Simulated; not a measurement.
# Run report: Ge, field-gradient calculation

- system: Ge (R-3m, 2 atoms in the cell)
- method: DFT, LDA, all-electron PAW with datasets made for the crystal, scalar-relativistic, no spin polarisation

The structure derives from an entry of the Crystallography Open Database. It belongs to a series of runs on one base structure; here: equal xy, yz and zx shear strains of -3 %, crystal datasets. Figures and captions count atoms from 1; the log counts them from 0 in places.

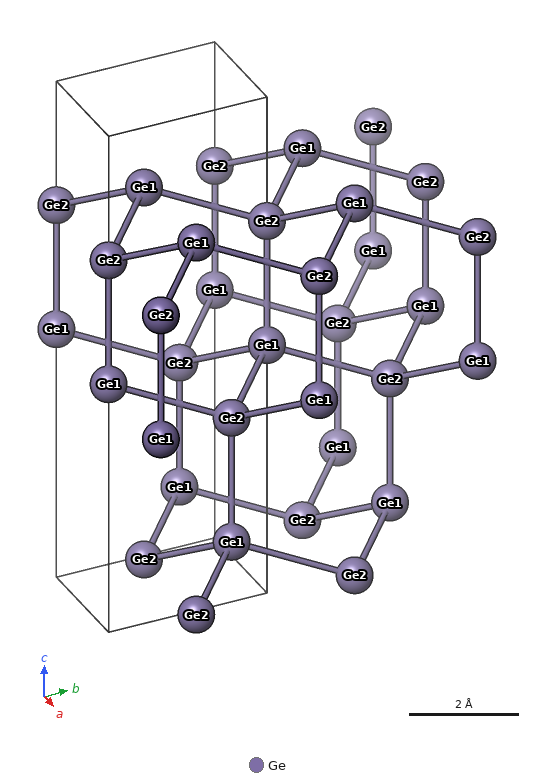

Figure 1. The input geometry (ball-and-stick view of the cell 3 times as large as that of the calculation, set on its symmetry axes, repeated 2 × 2 × 1, seen slightly off an axis; atoms are numbered from 1 in the order of the input). Near neighbours in the crystal (not all of them lie inside the picture): Ge has 4 Ge at 2.38 to 2.47 Å.

Input file:
```yaml
crystal:
  lattice:
    - [-0.0848631, 2.78633845, 2.78633845]
    - [2.78633845, -0.0848631, 2.78633845]
    - [2.78633845, 2.78633845, -0.0848631]
  atoms:
    - { symbol: Ge, position: [0.5, 0.5, 0.5] }
    - { symbol: Ge, position: [0.75, 0.75, 0.75] }
kpoints:
  mp_grid: { grid: [10, 10, 10] }
scf:
  occupations: { method: fermi_dirac, width: 0.05 }
hamiltonian:
  xc: lda
  pseudopotentials: { kind: all_electron, datasets: crystal }
output:
  forces: true
  stress: true
  eigenvalues: true
  efg: { contact_densities: true }
```

Launched with:
```bash
dft run input.yaml --threads 1 --pin off --max-ram 3072MiB --backend cpu --events-out ev --progress --plain --runs-dir out
```

The program's output:
```
hamiltonian.pseudopotentials.datasets: crystal makes datasets for this crystal and solves the spheres of its atoms anew in each pass: cutoff 160.0 eV, the density's 960.0 eV; recipe e5fa137e686c.33, for an error of 0.50 meV an atom under PBE, 1.0 meV for the cell; an energy difference from a run of another recipe may be off by several times the error for the cell, under r2SCAN by more, where some 0.1 meV an atom stays at smaller errors; Ge in spheres of 1.185 Å, 4 of its electrons in bands, 10 on its site; only band paths and densities of states list, in semicore columns, the levels of the semicore shells that are solved separately: 3d of Ge
band count auto-derived: 9 (N_el = 8.0; filled up to band 4; 8 by the electrons, moments and atoms)
Engine: dft, aarch64-unknown-linux-gnu
Pseudopotentials: kind: all_electron
Pseudopotential: Ge, paw, valence charge 14, recommended cutoff 160 eV (normal), crystal/all_electron/lda/scalar/gaussian/Ge, Koelling and Harmon's equation, gaussian nucleus
Functional definition: SPW92
  exchange = slater_x
  correlation = pw_c
Crystal: 2 atoms, lattice volume = 45.240 Å³
Basis set: ecut = 160 eV, 193 PW (Γ)
Bands: 9, of which v1, the nominal top of the filled ones, is band 4 counted from 1 (3 counted from 0)
Symmetry: 12 space group operations
Space group: R-3m (ITA 166), of the structure as read, at distance tolerance 3.6e-5 Å
k-points: 116 of 1000
Non-local potential: Ge, projectors of the file, l = 0: 1, l = 1: 1
PAW form: soft (Blöchl's): semilocal exchange-correlation on the pseudo side does not see the compensation charge
PAW one-centre angular grid: Ge, 110 points (default); XC on its mesh's 1861 points in the sphere
Initial density: superposition of atomic densities (neutral atoms: chi_scale 0, normalization atom)
Initial wavefunctions: pseudopotential atomic-orbital guess
Functional: x = slater, c = lda
iter 1 solved again at ethr=7.73e-3 eV; its pass at ethr=1.00e-1 eV (dr2=6.18e-1 eV) is discarded
SCF iter   1: F=—  HF=-114074.475432 eV  |F-HF|=—  |Δ(HF+E_count)|=         —  Δρ=3.39e-2  dr2=5.23e-1  ethr=7.73e-3  ⟨swp⟩=3.5  Hψ=7662  notcnv=0
preconditioner: auto → none  [metal: Δε(μ)=0.043 eV  Ē_g=10.848 eV  σ=0.050 eV  W_gap=0.21  n_scr=8 (ndim 8)  ℏωp=15.6 eV  f_vac=0.000  D(μ)=0.08/eV (n_scr^D=0)  sad-step TF]
SCF iter   2: F=—  HF=-114074.356263 eV  |F-HF|=—  |Δ(HF+E_count)|=   1.19e-1  Δρ=2.01e-2  dr2=2.08e-1  ethr=6.54e-3  ⟨swp⟩=2.1  Hψ=2098  notcnv=0  defer=3
iter 3 solved again at ethr=1.44e-5 eV; its pass at ethr=2.59e-3 eV (dr2=1.15e-3 eV) is discarded
SCF iter   3: F=—  HF=-114074.284749 eV  |F-HF|=—  |Δ(HF+E_count)|=   7.15e-2  Δρ=1.91e-3  dr2=1.29e-3  ethr=1.44e-5  ⟨swp⟩=3.2  Hψ=5363  notcnv=0  defer=9
SCF iter   4: F=—  HF=-114074.284743 eV  |F-HF|=—  |Δ(HF+E_count)|=   6.27e-6  Δρ=4.77e-4  dr2=7.56e-5  ethr=1.44e-5  ⟨swp⟩=2.1  Hψ=1558  notcnv=0  defer=6
SCF iter   5: F=—  HF=-114074.284764 eV  |F-HF|=—  |Δ(HF+E_count)|=   2.11e-5  Δρ=9.65e-5  dr2=4.21e-6  ethr=9.45e-7  ⟨swp⟩=2.1  Hψ=2448  notcnv=0  defer=7
SCF iter   6: F=—  HF=-114074.284762 eV  |F-HF|=—  |Δ(HF+E_count)|=   2.16e-6  Δρ=1.51e-5  dr2=3.57e-8  ethr=5.26e-8  ⟨swp⟩=2.5  Hψ=1580  notcnv=0  defer=1
SCF iter   7: F=-114074.284762 eV  HF=-114074.284762 eV  |F-HF|=2.36e-9  |Δ(HF+E_count)|=   2.08e-8  Δρ=3.54e-6  dr2=2.13e-9  ethr=4.47e-10  ⟨swp⟩=3.0  Hψ=1906  notcnv=0  defer=1
SCF 1 converged in 7 iterations: F = -114074.284755 eV  dr2 = 2.13e-9
  Residual-converged pass: ⟨swp⟩=2.7  Hψ=1602  notcnv=0  max |occ|·‖R‖ = 5.2e-6 eV (tolerance 5.3e-6 eV)  dr2=2.62e-9  dr2_onsite=9.93e-9  max |Δocc| = 1.3e-9
  greatest PAW one-centre occupation: 0.524 electrons in one spin orbital (limit 2), on the Ge atom at site 1 (counted from 0), in its partial waves of l = 0
```

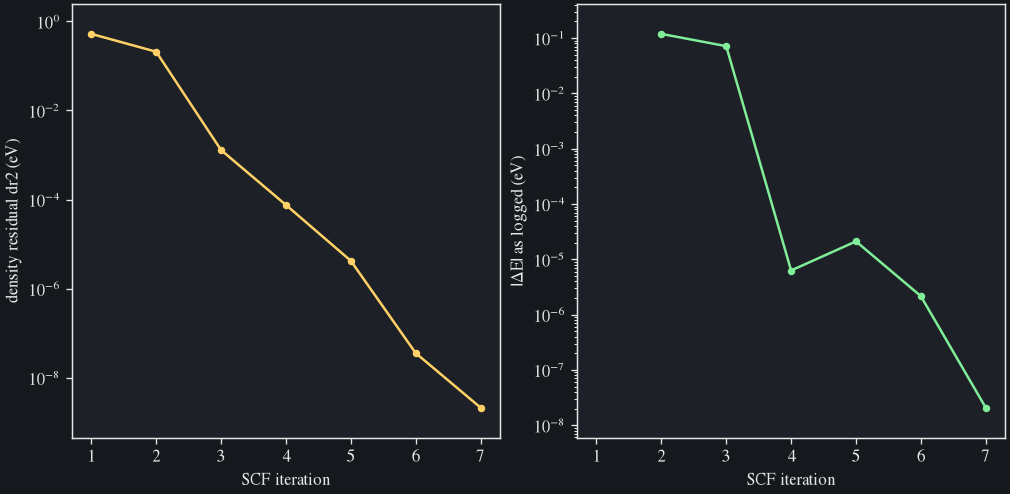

Figure 2. Convergence of the self-consistent field: density residual dr2 and size of the energy change against the SCF iteration. The residual falls at every step.

```
SCF converged after 7 iterations
Free energy (F): -114074.284755 eV
Harris-Foulkes:  -114074.284755 eV  (|F-HF|=2.36e-9)
Internal energy: -114074.283952 eV  (E = F + TS)
E sigma→0 (E₀):  -114074.284354 eV
Entropy (-TS):   -0.000803 eV (-0.401 meV/atom)
Past the cutoff: the bands carry plane waves up to 1.75 times it, of which those up to 1.5 times it add -0.000305 eV an atom, each by itself; the spheres take 0.000147 eV an atom off the energy for waves past 1.75 times it
By the cutoff:   a pressure is off by up to 0.006 GPa (1.2 times the spheres' own share and the shells' term, over an atom's volume, and 0.004 GPa: a bound that held against runs at twice the plane waves)
Past the cutoffs: a stress includes 0.0019 GPa for waves and charges beyond them, in addition to the slope of what the spheres take
In the spheres:  the bands' charges fall short by 1.1e-6 e at most (sound up to 1e-3), those of shells solved beside the bands by 2.9e-7 e (sound up to 5e-4)
Fermi energy:    9.602834 eV
--- Per-component energies (eV) ---
  E_band       = 32.060117
  E_kinetic    = 85.913961
  E_local      = -3202.655990  (includes V_loc(G=0)·N_el)
  E_nonlocal   = 18.298370
  E_hartree    = 1504.877027
  E_xc         = -120.329699
  E_vxc        = -129.594683  (∫ρ·V_xc dr)
  E_paw        = -118457.380091  (= ΣΔE_a)
  E_vpaw       = -8533.152601  (= ΣTr[D̂ρ^β])
  E_ewald      = -2686.506349
  E_smearing   = -0.000803  (= −TS)
  E_closure    = 8783.498818  (closes the sum)
  Σ components = -114074.284755   (vs F -114074.284755, Δ=0.00e0)
  The terms above E_closure are by the made datasets' own strengths, without shells solved beside the bands.
--- Forces (eV/Å), atoms counted from 1 ---
  atom   1  Ge    -0.29197547    -0.29197547    -0.29197547
  atom   2  Ge     0.29197547     0.29197547     0.29197547
  max |Σ_I F_I| component: 0.00e0 eV/Å
--- Stress (GPa, compression-positive) ---
       -0.935455       2.538466       2.538466
        2.538466      -0.935455       2.538466
        2.538466       2.538466      -0.935455
  P = ⅓ Tr σ = -0.9355 GPa (-9.355 kbar)
  It holds what live shells' own plane waves past their cutoff add
--- PAW observables at the nuclei: V_zz in 10²¹ V/m², potentials from the cell's mean, atoms counted from 1 ---
  atom   1  Ge V_zz =    -2.969864   η = 0.0000   by run symmetry: allowed
            electrostatic potential = -4317.960429 V   contact ρ = 209279.085776 e/Å³
  atom   2  Ge V_zz =    -2.969864   η = 0.0000   by run symmetry: allowed
            electrostatic potential = -4317.960429 V   contact ρ = 209279.085776 e/Å³
--- Band table (eV; the first three rows and the last of 116) ---
  k-point 0: bands = ["-3.1462", "9.4368", "9.6743", "9.6743", "9.7051", "11.9881", "11.9881"]
  k-point 1: bands = ["-3.0279", "7.6872", "9.4592", "9.4792", "10.5830", "12.2830", "12.6612"]
  k-point 2: bands = ["-2.6805", "5.7707", "9.0509", "9.0522", "10.4816", "12.8316", "13.3929"]
  k-point 115: bands = ["-0.7419", "1.8780", "8.0683", "8.0683", "9.3905", "13.2575", "13.2575"]
```

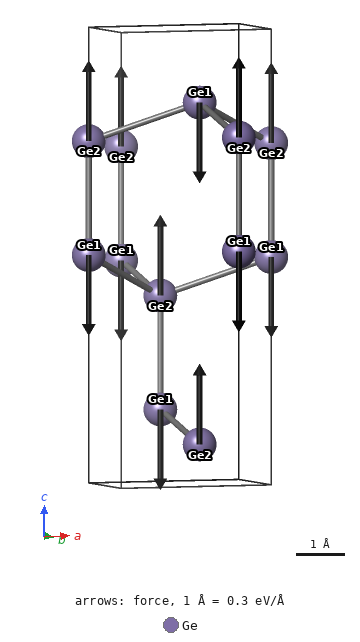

Figure 3. Forces on the atoms as black arrows (ball-and-stick view of the cell 3 times as large as that of the calculation, set on its symmetry axes, seen at an oblique angle; atoms are numbered from 1 in the order of the input). The largest act on Ge1, Ge2 (0.51 eV/Å). The geometry is not a stationary point of this energy.

Summary:

```tsv
quantity	value
outcome	converged
space group (tolerance 0.01 Å)	R-3m (166)
electrons in bands (core shells apart)	8
free energy	−114074.2848 eV
Fermi energy	9.603 eV
pressure	−0.94 GPa
field gradient V_zz (10²¹ V/m²)	Ge −2.97, Ge −2.97
largest force (length of the vector)	0.506 eV/Å
hardware	1 thread of Arm Neoverse V1, 112 GiB of memory available, shared host
wall time	7.1 s
peak memory	0.37 GiB
```
